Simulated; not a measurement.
**CHAl (triplet): inputs that go wrong at distance Al1–H3 = 1.296 Å**

1 input is run for CHAl (triplet) as typed; the log has to tell whether the result can be used and what must change.

Method: the settings change from run to run; program: unnamed code, Gaussian basis.

16 further runs of the same task are left out: 1 for a known fault of the program, 14 that didn't finish, 1 set aside as unsound or not needed.

## 1. The system

The geometry derives from a PBE0/def2-TZVP stationary point (not a proven minimum). One bond is set to the value named and the two fragments are kept rigid.

3 atoms, charge 0, spin multiplicity 3.

Atoms are counted from 1 here; the program's logs count them from 0.

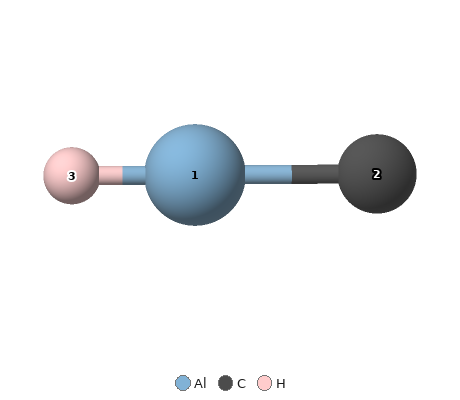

The geometry (aluminium light blue, carbon dark grey, hydrogen pink); atoms are numbered from 1 in the order of the file.

## 2. Input 1

The input, in.yaml:

```yaml
crystal:
  periodic: [false, false, false]
  atoms:
    - {symbol: Al, position_ang: [0.000000, 0.000000, 0.109403]}
    - {symbol: C, position_ang: [0.000000, 0.000000, -0.904650]}
    - {symbol: H, position_ang: [0.000000, 0.000000, 0.795246]}
basis:
  gaussian: {orbitals: def2-SVP}
magnetization: {spin_polarized: false, initial_magnetization: 2}
correlation: {active_space: {window: {electrons: 4, orbitals: 7}, fixed_orbitals: true, states: [{multiplicity: 3, weights: [0.5, 1, 1, 0.5]}, {multiplicity: 5, weights: [1]}], root: 0}}
scf: {lower_state_search: off}
```

Launch:

```sh
dft run in.yaml --threads 1 --pin off --events-out ev --progress --plain --max-ram 2393MiB
```

The program printed:

```text
Functional definition: HF
  name "HF"
  cite "Fock, Z. Phys. 61, 126 (1930) doi:10.1007/BF01340294"
  parent pbe
  exchange = exact_x
  correlation = 0
these checks for a lower state are left out or cut short: stability, starts, cluster_reference, orbital_swaps, neighbouring_geometries, increment
586 factors; integrals over basis functions are off by at most 2.2e-7 eV
mean field evaluation 1: about -7563.1147 eV, gradient 2.6e1 eV
mean field evaluation 2: about -7563.1300 eV, gradient 2.6e1 eV
mean field evaluation 4: about -7565.4750 eV, gradient 5.6e0 eV
mean field evaluation 8: about -7565.9333 eV, gradient 4.2e-1 eV
mean field -7565.93695128 eV, -278.0430545833 hartree, gradient 1.2e-6 eV, S^2 2.000000; 0 other end points of the search recorded, 0 dependent functions left out
reference -7565.93695128 eV, -278.0430545833 hartree; 11, 9 occupied and 26, 28 virtual orbitals, 586 factors
state -7566.03370874 eV, -278.0466103543 hartree
state -7565.95723424 eV, -278.0437999683 hartree
state -7562.08676124 eV, -277.9015627090 hartree
state -7561.78411641 eV, -277.8904407166 hartree
state -7558.89290581 eV, -277.7841906867 hartree
Total energy: -7566.03370874 eV, -278.0466103543 hartree
Checks for a lower state left out: stability, starts, cluster_reference, orbital_swaps, neighbouring_geometries, increment
```

Run time: 0.21 s. Hardware: 1 thread of Arm Neoverse V1, shared host.

Diagnosis: The run converged, which proves nothing about the input. The coordinates are scaled by the bohr-ångström factor. The shortest distance is 0.69 Å, against 1.30 Å in the geometry of step 1. Its energy belongs to another geometry. Cure: restore the coordinates in ångström.

## 3. Summary

| input | level | ended | cause | time |
| --- | --- | --- | --- | --- |
| 1 | CASCI(4,7)/def2-SVP | converged | the coordinates are scaled by the bohr-ångström factor | 0.21 s |

1 converged. The input that converges on a wrong geometry or spin is the dangerous one: no error points at it, so geometry and ⟨S²⟩ have to be checked.
